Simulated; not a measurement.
# Spectral function of trilayer PbI₂

Three sheets of PbI₂, cut from the crystal (space group P3̄m1), with relaxed atoms (a = 4.555 Å in the plane). On the left, the states along lines of the zone; on the right, cuts at fixed wave vector, each scaled to its own maximum. Computed with PBEsol (a plane-wave cutoff of 420 eV and 6 × 6 × 1 k-points). Zero is the highest filled state on the path.

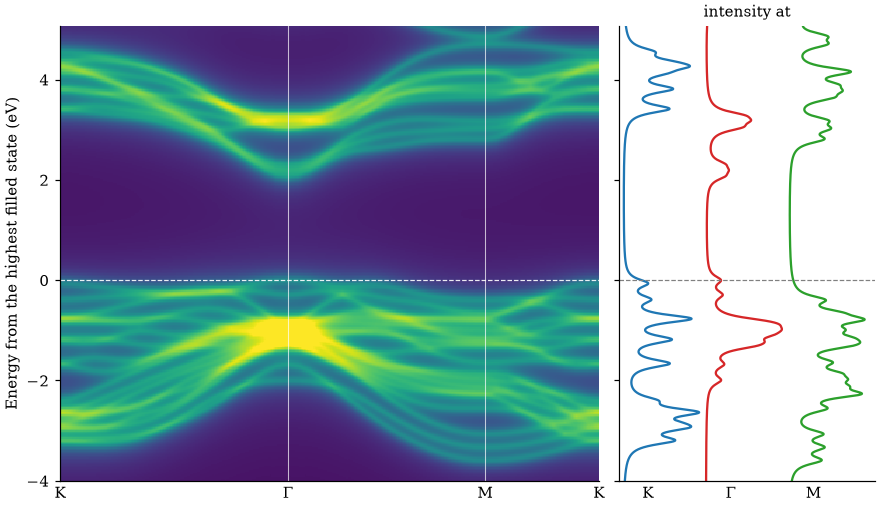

The gap on the path is 2.07 eV and direct, at Γ. Read downwards, the filled peaks at K begin at −0.07 and −0.39 eV.

For this picture levels are drawn 200 meV wide (full width at half height), and joined by number between the computed points, so a crossing can look like a narrow gap; bright means much weight. Intensities here are pure spectral weight; light polarisation and matrix elements would change them. Photoemission itself sees only the part below zero. Gaps from this functional are too small as a rule. Spin–orbit coupling is left out. It splits the 6p states of Pb by over 1 eV, so the real states there look different.

Cost of the run (SCF, states at listed k-points and DOS, PBEsol, PbI2, 9 atoms, k-mesh 6×6×1, cutoff 420 eV): 49 s of wall time on 4 threads of Arm Neoverse V1, shared host.
